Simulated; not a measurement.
# LiMnF4: a trial structure relaxed

Where does LiMnF4 go from the start given, structure listed in a database for this formula (Pmmn, No. 59)?

Computed with an electronic-structure code (DFT PBEsol, scalar-relativistic, plane waves, PAW, unless a step's input says otherwise).

## (1) Starting point

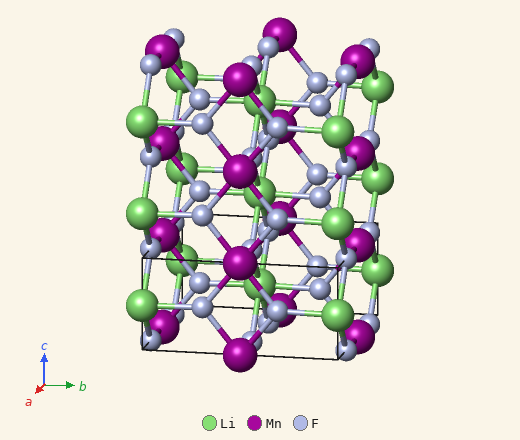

Start, viewed slightly off an axis; lithium green, manganese purple, fluorine light blue. 1×1×3 cells are drawn. Atoms on the faces are drawn again on the opposite ones.

Coordinates:

```
Li Mn F
1.0
     6.41783    0.00000    0.00000
     0.00000    6.70641    0.00000
     0.00000    0.00000    3.17153
Li Mn F
2 2 8
Direct
  0.00000 0.00000 0.48294
  0.50000 0.50000 0.51706
  0.00000 0.50000 0.99654
  0.50000 0.00000 0.00346
  0.28815 0.50000 0.00105
  0.71185 0.50000 0.00105
  0.50000 0.19232 0.50426
  0.00000 0.30768 0.49574
  0.50000 0.80768 0.50426
  0.00000 0.69232 0.49574
  0.21185 0.00000 0.99895
  0.78815 0.00000 0.99895
```

## (2) Probe: one point at the start

The input, input.yaml:

```yaml
crystal:
  lattice:
    - [6.417826, 0.0, 0.0]
    - [0.0, 6.706406, 0.0]
    - [0.0, 0.0, 3.171528]
  atoms:
    - { symbol: Li, position: [0.0, 0.0, 0.482944] }
    - { symbol: Li, position: [0.5, 0.5, 0.517056] }
    - { symbol: Mn, position: [0.0, 0.5, 0.996538], spin: 4.0 }
    - { symbol: Mn, position: [0.5, 0.0, 0.003462], spin: 4.0 }
    - { symbol: F, position: [0.28815, 0.5, 0.001052] }
    - { symbol: F, position: [0.71185, 0.5, 0.001052] }
    - { symbol: F, position: [0.5, 0.19232, 0.504262] }
    - { symbol: F, position: [0.0, 0.30768, 0.495738] }
    - { symbol: F, position: [0.5, 0.80768, 0.504262] }
    - { symbol: F, position: [0.0, 0.69232, 0.495738] }
    - { symbol: F, position: [0.21185, 0.0, 0.998948] }
    - { symbol: F, position: [0.78815, 0.0, 0.998948] }
basis:
  ecutwfc: 420
kpoints:
  mp_grid: { grid: [4, 4, 6] }
hamiltonian:
  xc: pbesol
scf:
  occupations: { method: gaussian, width: 0.1 }
  lower_state_search: "off"
output:
  forces: true
  stress: true
  eigenvalues: true
  populations: true
magnetization:
  spin_polarized: true
```

On the command line:

```sh
dft run input.yaml --threads 1 --pin off --max-ram 2560MiB --backend cpu --events-out ev --progress --plain --runs-dir out
```

What it wrote (excerpt; [...] marks lines left out):

```text
[...]
SCF converged after 14 iterations
Magnetization: 8.0000 μB (50.0000 up, 42.0000 down)
Absolute magnetization: 8.2134 μB (∫|ρ↑−ρ↓|, with the PAW one-centre terms)
Spin contamination: 0.0541 ħ² per cell (⟨S²⟩ above its minimum at these occupations)
[...]
Free energy (F): -14555.520362 eV
[...]
E sigma→0 (E₀):  -14555.517349 eV
Entropy (-TS):   -0.006025 eV (-0.502 meV/atom)
Fermi energy:    4.465270 eV
[...]
--- Forces (eV/Å), atoms counted from 1 ---
  atom   1  Li     0.00000000     0.00000000     0.05732551
  atom   2  Li     0.00000000     0.00000000    -0.05732551
  atom   3  Mn     0.00000000     0.00000000     0.02863055
  atom   4  Mn     0.00000000     0.00000000    -0.02863055
  atom   5  F     -0.66012295     0.00000000    -0.01468300
  atom   6  F      0.66012295     0.00000000    -0.01468300
  atom   7  F     -0.00000000    -0.32268705    -0.02108615
  atom   8  F     -0.00000000     0.32268705     0.02108615
[...]
--- Stress (GPa, compression-positive) ---
       -8.281301       0.000000       0.000000
        0.000000      -3.603036       0.000000
        0.000000       0.000000      -5.030276
  P = ⅓ Tr σ = -5.6382 GPa (-56.382 kbar)
--- Band table (eV; the first three rows and the last of 72) ---
[...]
--- Löwdin populations: 12 sites ---
  site symbol       q [e]    m [muB]
     0     Li      2.2402     0.0024
     1     Li      2.2402     0.0024
     2     Mn     13.4205     3.7117
     3     Mn     13.4205     3.7117
     4      F      7.5240     0.0325
     5      F      7.5240     0.0325
     6      F      7.5635     0.0965
     7      F      7.5635     0.0965
     8      F      7.5635     0.0965
     9      F      7.5635     0.0965
    10      F      7.5240     0.0325
    11      F      7.5240     0.0325
  spilling = 0.003573 (of n_electrons = 92.000000)
```

Run time: 76 s. Hardware: 1 thread of Arm Neoverse V1, shared host; peak memory 0.68 GiB.

By site:

```tsv
atom	moment in the atom's sphere (μB)	Löwdin electrons
Li1	0.00	2.24
Li2	0.00	2.24
Mn3	3.19	13.42
Mn4	3.19	13.42
F5	0.02	7.52
F6	0.02	7.52
F7	0.07	7.56
F8	0.07	7.56
F9	0.07	7.56
F10	0.07	7.56
F11	0.02	7.52
F12	0.02	7.52
```

The Löwdin counts miss 0.33 of the 92 electrons, which the atomic orbitals do not span, so they are no charges.

From the probe: pressure -5.6 GPa, largest force 0.66 eV/Å, gap on this mesh none (metal). Stress or forces are large, so a loose relaxation on a coarse mesh comes first.

## (3) Coarse relaxation

Changes to input.yaml since step 2:

```diff
@@ -8,4 +8,4 @@
     - { symbol: Li, position: [0.5, 0.5, 0.517056] }
-    - { symbol: Mn, position: [0.0, 0.5, 0.996538], spin: 4.0 }
-    - { symbol: Mn, position: [0.5, 0.0, 0.003462], spin: 4.0 }
+    - { symbol: Mn, position: [0.0, 0.5, 0.996538], spin: 3.51 }
+    - { symbol: Mn, position: [0.5, 0.0, 0.003462], spin: 3.51 }
     - { symbol: F, position: [0.28815, 0.5, 0.001052] }
@@ -34 +34,6 @@
   spin_polarized: true
+relax:
+  adjacent_minimum: "off"
+  f_tol: 0.04
+  max_steps: 70
+  cell: { stress_tol: 0.4 }
```

On the command line:

```sh
dft run input.yaml --threads 1 --pin off --max-ram 2560MiB --backend cpu --events-out ev --progress --plain --runs-dir out
```

What it wrote:

```text
Warning: RAYON_NUM_THREADS=1 ignored (pool sized by the plan → 1); use --threads N
Engine: dft, aarch64-unknown-linux-gnu
Pseudopotentials: kind: paw
Pseudopotential: Li, paw, valence charge 3, recommended cutoff 420 eV (normal), Li.paw
Pseudopotential: Mn, paw, valence charge 15, recommended cutoff 420 eV (normal), Mn.paw
Pseudopotential: F, paw, valence charge 7, recommended cutoff 420 eV (normal), F.paw
Functional definition: PBEsol
  exchange = pbesol_x
  correlation = pbesol_c
Crystal: 12 atoms, lattice volume = 136.504 Å³
Basis set: ecut = 420 eV, 2677 PW (Γ), exchange–correlation on 90×90×48 points (8 copies of the dense FFT grid, shifted against one another)
Bands: 62, of which v1, the nominal top of the filled ones, is band 46 counted from 1 (45 counted from 0)
Symmetry: 8 space group operations
Space group: Pmmn (ITA 59), of the structure as read, at distance tolerance 5.1e-5 Å
Magnetic group: BNS 59.405 (UNI 503), of the structure as read, at distance tolerance 5.1e-5 Å
k-points: 36 of 96
Non-local potential: Li, projectors of the file, l = 0: 3, l = 1: 2, l = 2: 1
Non-local potential: Mn, projectors of the file, l = 0: 3, l = 1: 2, l = 2: 3, l = 3: 1
Non-local potential: F, projectors of the file, l = 0: 2, l = 1: 2, l = 2: 1
PAW form: soft (Blöchl's): semilocal exchange-correlation on the pseudo side does not see the compensation charge
PAW frozen core: Mn, regenerated for the run's functional, and the local potential with it (the file was generated under x = pbe(κ = 0.804, μ = 0.2195149727645171), c = pbe(β = 0.06672455060314922))
PAW frozen core: F, regenerated for the run's functional, and the local potential with it (the file was generated under x = pbe(κ = 0.804, μ = 0.2195149727645171), c = pbe(β = 0.06672455060314922))
PAW one-centre angular grid: Li, 110 points (default); XC on 64 Gauss nodes
PAW one-centre angular grid: Mn, 590 points (default); XC on 64 Gauss nodes
PAW one-centre angular grid: F, 110 points (default); XC on 64 Gauss nodes
Initial density: superposition of atomic densities (chi_scale 0.1, normalization cell, long waves kept (reshape's long-wave potential 0.22 eV rms))
Starting moments: Σ|m| = 7.02 μB on 2 of 12 sites
Initial wavefunctions: pseudopotential atomic-orbital guess
Functional: x = pbesol(κ = 0.804, μ = 0.12345679012345678), c = pbesol(β = 0.046)
SCF iter   1: F=—  HF=-14615.426861 eV  |F-HF|=—  |Δ(HF+E_count)|=         —  Δρ=4.63e-1 (↑2.19e-1 ↓4.63e-1)  dr2=6.60e2  dr2_m=2.18e1  M=2.168 μB ∫|m|=2.168 μB  β_m=0.30  ethr=3.10e-3  ⟨swp⟩=5.4  Hψ=17229  notcnv=0  defer=118
preconditioner: auto → Kerker (q_TF=auto, 2.555 Å⁻¹)  [metal: Δε(μ)=0.005 eV  Ē_g=14.989 eV  σ=0.100 eV  W_gap=0.03  n_scr=38 (ndim 8)  ℏωp=27.0 eV  f_vac=0.005  D(μ)=33.20/eV (n_scr^D=676)]
spin=Collinear: Kerker preconditioning applied to the charge; magnetization (m = ρ↑ − ρ↓) channel mixes plain (no charge-response kernel on spin).
SCF iter   2: F=—  HF=-14563.175157 eV  |F-HF|=—  |Δ(HF+E_count)|=    5.23e1  Δρ=1.16e-1 (↑1.01e-1 ↓1.16e-1)  dr2=3.26e1  dr2_m=1.40e0  M=8.000 μB ∫|m|=8.065 μB  β_m=0.30  ethr=3.10e-3  ⟨swp⟩=4.2  Hψ=13324  notcnv=0  defer=351
SCF iter   3: F=—  HF=-14556.061743 eV  |F-HF|=—  |Δ(HF+E_count)|=    7.11e0  Δρ=6.90e-2 (↑4.88e-2 ↓6.90e-2)  dr2=7.93e0  dr2_m=1.02e0  M=8.000 μB ∫|m|=8.116 μB  β_m=0.30  ethr=3.10e-3  ⟨swp⟩=3.7  Hψ=9742  notcnv=0  defer=506
Mixer restart at iter 3: flushing history
spin-set hold released at iteration 3 (the charge has settled, or the pull on large starting moments outlasts its swing): the magnetisation degrees of freedom join the quasi-Newton model from the next iteration; the mixer history was flushed
SCF iter   4: F=—  HF=-14554.862774 eV  |F-HF|=—  |Δ(HF+E_count)|=    1.20e0  Δρ=3.64e-2 (↑2.61e-2 ↓3.64e-2)  dr2=1.29e0  dr2_m=6.68e-1  M=8.000 μB ∫|m|=8.156 μB  β_m=0.42  ethr=3.10e-3  ⟨swp⟩=2.8  Hψ=9369  notcnv=0  defer=508
SCF iter   5: F=—  HF=-14555.282587 eV  |F-HF|=—  |Δ(HF+E_count)|=   4.20e-1  Δρ=1.62e-2 (↑1.41e-2 ↓1.62e-2)  dr2=3.98e-1  dr2_m=1.85e-1  M=8.000 μB ∫|m|=8.186 μB  β_m=0.69  ethr=1.40e-3  ⟨swp⟩=2.8  Hψ=8753  notcnv=0  defer=512
SCF iter   6: F=—  HF=-14555.509091 eV  |F-HF|=—  |Δ(HF+E_count)|=   2.27e-1  Δρ=4.31e-3 (↑4.31e-3 ↓3.24e-3)  dr2=5.54e-2  dr2_m=1.21e-3  M=8.000 μB ∫|m|=8.197 μB  β_m=0.76  ethr=4.33e-4  ⟨swp⟩=2.4  Hψ=8137  notcnv=0  defer=512
SCF iter   7: F=—  HF=-14555.514768 eV  |F-HF|=—  |Δ(HF+E_count)|=   5.68e-3  Δρ=1.67e-3 (↑1.62e-3 ↓1.67e-3)  dr2=1.91e-2  dr2_m=4.91e-5  M=8.000 μB ∫|m|=8.203 μB  β_m=0.78  ethr=6.02e-5  ⟨swp⟩=2.1  Hψ=7276  notcnv=0  defer=514
SCF iter   8: F=—  HF=-14555.519138 eV  |F-HF|=—  |Δ(HF+E_count)|=   4.37e-3  Δρ=9.95e-4 (↑9.95e-4 ↓9.55e-4)  dr2=8.01e-3  dr2_m=2.76e-5  M=8.000 μB ∫|m|=8.201 μB  β_m=0.89  ethr=2.08e-5  ⟨swp⟩=2.1  Hψ=5991  notcnv=0  defer=514
SCF iter   9: F=—  HF=-14555.520317 eV  |F-HF|=—  |Δ(HF+E_count)|=   1.18e-3  Δρ=6.10e-4 (↑6.10e-4 ↓4.95e-4)  dr2=1.02e-3  dr2_m=1.85e-5  M=8.000 μB ∫|m|=8.200 μB  β_m=0.80  ethr=8.71e-6  ⟨swp⟩=2.0  Hψ=6354  notcnv=0  defer=514
SCF iter  10: F=—  HF=-14555.520330 eV  |F-HF|=—  |Δ(HF+E_count)|=   1.28e-5  Δρ=2.53e-4 (↑2.53e-4 ↓2.31e-4)  dr2=2.09e-4  dr2_m=3.30e-6  M=8.000 μB ∫|m|=8.200 μB  β_m=0.90  ethr=1.11e-6  ⟨swp⟩=2.1  Hψ=6319  notcnv=0  defer=514
SCF iter  11: F=—  HF=-14555.520337 eV  |F-HF|=—  |Δ(HF+E_count)|=   6.55e-6  Δρ=4.99e-5 (↑4.99e-5 ↓4.72e-5)  dr2=1.39e-5  dr2_m=1.24e-7  M=8.000 μB ∫|m|=8.200 μB  β_m=0.95  ethr=2.27e-7  ⟨swp⟩=2.2  Hψ=6043  notcnv=0  defer=514
SCF iter  12: F=—  HF=-14555.520361 eV  |F-HF|=—  |Δ(HF+E_count)|=   2.42e-5  Δρ=1.80e-5 (↑1.80e-5 ↓1.44e-5)  dr2=1.44e-6  dr2_m=1.78e-8  M=8.000 μB ∫|m|=8.200 μB  β_m=0.98  ethr=1.51e-8  ⟨swp⟩=2.1  Hψ=5311  notcnv=0  defer=514
SCF iter  13: F=—  HF=-14555.520362 eV  |F-HF|=—  |Δ(HF+E_count)|=   1.08e-6  Δρ=6.48e-6 (↑6.48e-6 ↓5.35e-6)  dr2=1.57e-7  dr2_m=1.99e-9  M=8.000 μB ∫|m|=8.200 μB  β_m=0.99  ethr=1.56e-9  ⟨swp⟩=2.0  Hψ=5438  notcnv=0  defer=514
SCF iter  14: F=-14555.520362 eV  HF=-14555.520362 eV  |F-HF|=4.07e-9  |Δ(HF+E_count)|=   7.06e-8  Δρ=1.49e-6 (↑1.49e-6 ↓1.39e-6)  dr2=1.14e-8  dr2_m=1.51e-10  M=8.000 μB ∫|m|=8.200 μB  ethr=1.09e-10  ⟨swp⟩=11.4  Hψ=19394  notcnv=0
SCF 1 converged in 14 iterations: F = -14555.520362 eV  dr2 = 1.14e-8
relax step   1: F+E_penalty+E_count = -14555.52036218 eV  Δ(F+E_penalty+E_count) = +0.000e0 eV  max|allowed force component| = 6.601e-1 eV/Å  Δτ_max = 0.0000 Å  P = -5.638 GPa  Ω = 136.504 Å³  (14 SCF iters, dr2 threshold 1.00e-7 eV, accepted)
[... from here on, the SCF cycles and remarks between the steps are left out ...]
relax step   2: F+E_penalty+E_count = -14555.64578198 eV  Δ(F+E_penalty+E_count) = -1.254e-1 eV  max|allowed force component| = 3.246e-1 eV/Å  Δτ_max = 0.0101 Å  P = -2.725 GPa  Ω = 132.849 Å³  energy of the carried Pulay correction = +1.764e-2 eV  (8 SCF iters, dr2 threshold 1.20e-6 eV, accepted)
relax step   3: F+E_penalty+E_count = -14555.69483126 eV  Δ(F+E_penalty+E_count) = -4.905e-2 eV  max|allowed force component| = 5.020e-2 eV/Å  Δτ_max = 0.0154 Å  P = +0.270 GPa  Ω = 129.314 Å³  energy of the carried Pulay correction = +3.515e-2 eV  (10 SCF iters, dr2 threshold 1.20e-6 eV, accepted)
relax step   4: F+E_penalty+E_count = -14555.69476845 eV  Δ(F+E_penalty+E_count) = +6.281e-5 eV  max|allowed force component| = 4.011e-2 eV/Å  Δτ_max = 0.0051 Å  P = +0.035 GPa  Ω = 129.492 Å³  energy of the carried Pulay correction = +3.426e-2 eV  (6 SCF iters, dr2 threshold 5.02e-7 eV, accepted)
relax step   5: F+E_penalty+E_count = -14555.69531749 eV  Δ(F+E_penalty+E_count) = -5.490e-4 eV  max|allowed force component| = 1.685e-2 eV/Å  Δτ_max = 0.0219 Å  P = -0.028 GPa  Ω = 129.552 Å³  energy of the carried Pulay correction = +3.396e-2 eV  (7 SCF iters, dr2 threshold 1.01e-7 eV, accepted)
relax step   6: F+E_penalty+E_count = -14555.67099532 eV  Δ(F+E_penalty+E_count) = +2.432e-2 eV  max|allowed force component| = 1.576e-2 eV/Å  Δτ_max = 0.0000 Å  P = -0.441 GPa  Ω = 129.552 Å³  stress off target by 5.72e-1 GPa  SCF on the basis re-selected at this cell (its energy is not comparable with the rows above)  (6 SCF iters)
relax step   7: F+E_penalty+E_count = -14555.67612603 eV  Δ(F+E_penalty+E_count) = -5.131e-3 eV  max|allowed force component| = 1.944e-2 eV/Å  Δτ_max = 0.0035 Å  P = -0.096 GPa  Ω = 128.743 Å³  energy of the carried Pulay correction = +4.042e-3 eV  (6 SCF iters, dr2 threshold 8.17e-7 eV, accepted)
relax step   8: F+E_penalty+E_count = -14555.67239412 eV  Δ(F+E_penalty+E_count) = +3.732e-3 eV  max|allowed force component| = 1.955e-2 eV/Å  Δτ_max = 0.0000 Å  P = -0.134 GPa  Ω = 128.743 Å³  stress off target by 3.12e-1 GPa  SCF on the basis re-selected at this cell (its energy is not comparable with the rows above)  (6 SCF iters)
basis re-selected at this cell: Δ(F+E_penalty+E_count) = +3.732e-3 eV, ΔP = -0.038 GPa vs the last step (what re-selecting the basis moved, of the pressure what is left beyond the Pulay correction that the steps carried, after the strain that the cell walked since its last selection, with what the two solves' SCF thresholds leave and, on support functions, any second-order correction that the steps lacked; it is no measure of the basis error at this ecutwfc). This SCF's stress stands 3.12e-1 GPa from its target on what of the cell is left free (relax.cell.stress_tol is 4.00e-1 GPa) and its largest allowed force component is 1.96e-2 eV/Å (relax.f_tol is 4.00e-2 eV/Å): within both
SCF converged after 6 iterations
Magnetization: 8.0000 μB (50.0000 up, 42.0000 down)
Absolute magnetization: 8.1853 μB (∫|ρ↑−ρ↓|, with the PAW one-centre terms)
Spin contamination: 0.0440 ħ² per cell (⟨S²⟩ above its minimum at these occupations)
Per-site moments (μB) at R_I (Å): [(0.002030686648248949, 0.8326592609375615), (0.002030686648249065, 0.8326592609375615), (3.123901970292424, 0.7457461597732172), (3.1239019702924224, 0.7457461597732169), (0.030944801301880643, 0.7457461597732172), (0.03094480130188052, 0.7457461597732172), (0.0806075359241822, 0.8304373323409122), (0.0806075359241821, 0.830437332340912), (0.08060753592418204, 0.8304373323409124), (0.08060753592418218, 0.830437332340912), (0.03094480130188009, 0.7457461597732169), (0.030944801301880747, 0.7457461597732178)]
Free energy (F): -14555.672394 eV
Harris-Foulkes:  -14555.672394 eV  (|F-HF|=9.51e-10)
Internal energy: -14555.668906 eV  (E = F + TS)
E sigma→0 (E₀):  -14555.670650 eV
Entropy (-TS):   -0.003488 eV (-0.291 meV/atom)
Fermi energy:    5.401326 eV
--- Per-component energies (eV) ---
  E_band       = -1223.638169
  E_kinetic    = 2284.635416
  E_local      = -10314.548946  (includes V_loc(G=0)·N_el)
  E_nonlocal   = 1018.533988
  E_hartree    = 4025.434879
  E_xc         = -870.121848
  E_vxc        = -1121.152910  (∫ρ·V_xc dr)
  E_paw        = -4129.455280  (= ΣΔE_a)
  E_vpaw       = -1141.992897  (= ΣTr[D̂ρ^β])
  E_aug_tail   = 0.016488  (compensation charges beyond the density's cutoff)
  E_ewald      = -6570.842445
  E_core_change = 0.678842  (= ΣΔE_core)
  E_smearing   = -0.003488  (= −TS)
  E_closure    = 0.000000  (closes the sum)
  Σ components = -14555.672394   (vs F -14555.672394, Δ=0.00e0)
--- Forces (eV/Å), atoms counted from 1 ---
  atom   1  Li     0.00000000     0.00000000     0.00089739
  atom   2  Li     0.00000000    -0.00000000    -0.00089739
  atom   3  Mn     0.00000000     0.00000000     0.00041331
  atom   4  Mn     0.00000000    -0.00000000    -0.00041331
  atom   5  F     -0.01955383    -0.00000000     0.00009515
  atom   6  F      0.01955383     0.00000000     0.00009515
  atom   7  F     -0.00000000     0.00008863    -0.00004493
  atom   8  F     -0.00000000    -0.00008863     0.00004493
  atom   9  F     -0.00000000    -0.00008863    -0.00004493
  atom  10  F     -0.00000000     0.00008863     0.00004493
  atom  11  F      0.01955383     0.00000000    -0.00009515
  atom  12  F     -0.01955383    -0.00000000    -0.00009515
  max |Σ_I F_I| component: 5.42e-20 eV/Å
--- Stress (GPa, compression-positive) ---
       -0.311728      -0.000000      -0.000000
       -0.000000       0.025304       0.000000
       -0.000000       0.000000      -0.115909
  P = ⅓ Tr σ = -0.1341 GPa (-1.341 kbar)
--- Band table (eV; the first three rows and the last of 72) ---
  k-point 0 ↑: bands = ["-76.6094", "-76.6094", "-45.7060", "-45.7058", "-45.3367", "-45.3367", "-45.2855", "-45.2853", "-38.1660", "-38.1659", "-18.6821", "-18.3560", "-18.0850", "-17.8798", "-17.8757", "-17.8461", "-17.8217", "-17.8110", "-2.2078", "-2.1246", "-1.4807", "-1.3956", "-1.2466", "-1.1878", "-1.1385", "-0.1227", "-0.0719", "-0.0604", "-0.0493", "0.0918", "0.1297", "0.2057", "0.2640", "0.3604", "0.9383", "0.9738", "1.0462", "1.3674", "1.5661", "1.6469", "1.6827", "1.9502", "2.9594", "2.9998", "3.3521", "3.3617", "3.4972", "3.7368", "5.2772", "5.2857", "5.3691", "5.7756", "10.0009", "13.3568", "13.6399", "13.7442", "14.1696", "14.4450", "15.6172", "17.5162", "17.6955", "19.1234"]
[... 3 lines left out ...]
--- Relaxed structure (6 steps of the walk, 6 accepted, 2 SCFs on fresh bases) ---
  F+E_penalty+E_count = -14555.67239412 eV   max|allowed force component| = 1.955e-2 eV/Å   (the final SCF, on the basis selected at the relaxed cell)
  cell:  # Å, volume = 128.7432 Å³
    - [6.268435899525991, 0.0, 0.0]
    - [0.0, 6.581359999051945, 0.0]
    - [0.0, 0.0, 3.1206817615279676]
  atoms:
    - { symbol: Li, position: [-1.4078004146646967e-21, 2.6944441192632443e-21, 0.49981861118563553] }
    - { symbol: Li, position: [0.5, 0.49999999999999994, 0.5001813888143646] }
    - { symbol: Mn, position: [-1.4078004146646967e-21, 0.49999999999999994, 0.9999656928125081] }
    - { symbol: Mn, position: [0.5, 2.6944441192632443e-21, 3.43071874919806e-5] }
    - { symbol: F, position: [0.28840838492891896, 0.49999999999999994, 6.2271557247288695e-6] }
    - { symbol: F, position: [0.711591615071081, 0.49999999999999994, 6.227155724728604e-6] }
    - { symbol: F, position: [0.5, 0.193290163289449, 0.5000308583457821] }
    - { symbol: F, position: [-1.4078004146647002e-21, 0.3067098367105509, 0.4999691416542181] }
    - { symbol: F, position: [0.5, 0.806709836710551, 0.5000308583457821] }
    - { symbol: F, position: [-1.4078004146647002e-21, 0.6932901632894489, 0.4999691416542181] }
    - { symbol: F, position: [0.2115916150710811, 2.6944441192632443e-21, 0.9999937728442754] }
    - { symbol: F, position: [0.7884083849289192, 2.6944441192632443e-21, 0.9999937728442754] }
--- Löwdin populations: 12 sites ---
  site symbol       q [e]    m [muB]
     0     Li      2.2445     0.0025
     1     Li      2.2445     0.0025
     2     Mn     13.4415     3.6740
     3     Mn     13.4415     3.6740
     4      F      7.5150     0.0428
     5      F      7.5150     0.0428
     6      F      7.5611     0.1052
     7      F      7.5611     0.1052
     8      F      7.5611     0.1052
     9      F      7.5611     0.1052
    10      F      7.5150     0.0428
    11      F      7.5150     0.0428
  spilling = 0.003515 (of n_electrons = 92.000000)
```

It took 6.4 min on 1 thread of Arm Neoverse V1, shared host; peak memory 0.71 GiB.

The steps of the relaxation:

```
step  energy from step 1 (eV/cell)  largest force component (eV/Å)  pressure (GPa)  volume (Å³)
   1                        0.0000                          0.6601           -5.64       136.50
   2                       -0.1254                          0.3246           -2.73       132.85
   3                       -0.1745                          0.0502            0.27       129.31
   4                       -0.1744                          0.0401            0.03       129.49
   5                       -0.1750                          0.0169           -0.03       129.55
   6                       -0.1506                          0.0158           -0.44       129.55
   7                       -0.1558                          0.0194           -0.10       128.74
   8                       -0.1520                          0.0196           -0.13       128.74
```

Step 1 is the start. Steps 6, 8 each repeat the geometry before them on a plane-wave basis chosen anew, so the energy can jump there without any move.

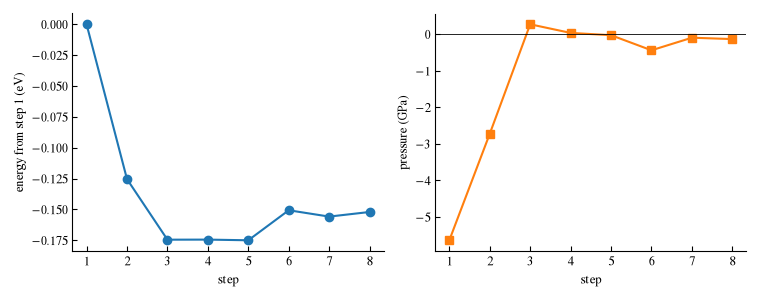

Energy and pressure along the relaxation.

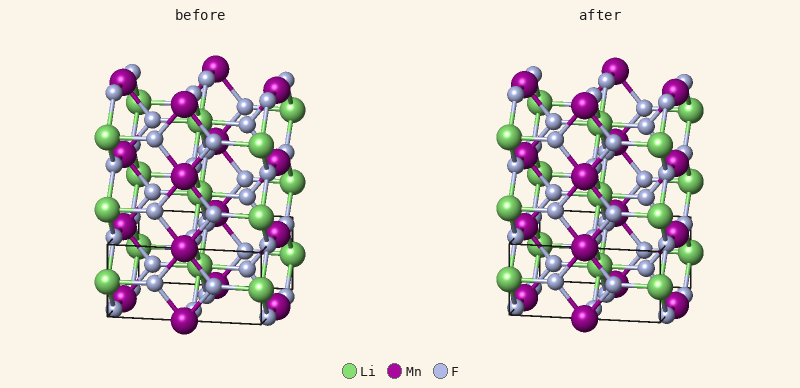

Before and after, at one scale.

|  | before | after | change |
| --- | --- | --- | --- |
| a (Å) | 6.418 | 6.268 | -2.3 % |
| b (Å) | 6.706 | 6.581 | -1.9 % |
| c (Å) | 3.172 | 3.121 | -1.6 % |
| volume (Å³/atom) | 11.38 | 10.73 | -5.7 % |
| shortest distance (Å) | 1.849 | 1.808 | -2.2 % |
| space group (0.01 Å) | Pmmn | Cmmm | changed |

Forces and stress were held to the start's 8 operations: a distortion of lower symmetry was not tested.

Per atom:

```tsv
atom	moment in the atom's sphere (μB)	Löwdin electrons
Li1	0.00	2.24
Li2	0.00	2.24
Mn3	3.12	13.44
Mn4	3.12	13.44
F5	0.03	7.52
F6	0.03	7.52
F7	0.08	7.56
F8	0.08	7.56
F9	0.08	7.56
F10	0.08	7.56
F11	0.03	7.52
F12	0.03	7.52
```

The Löwdin counts miss 0.32 of the 92 electrons, which the atomic orbitals do not span, so they are no charges.

[end of part 1 of 2]
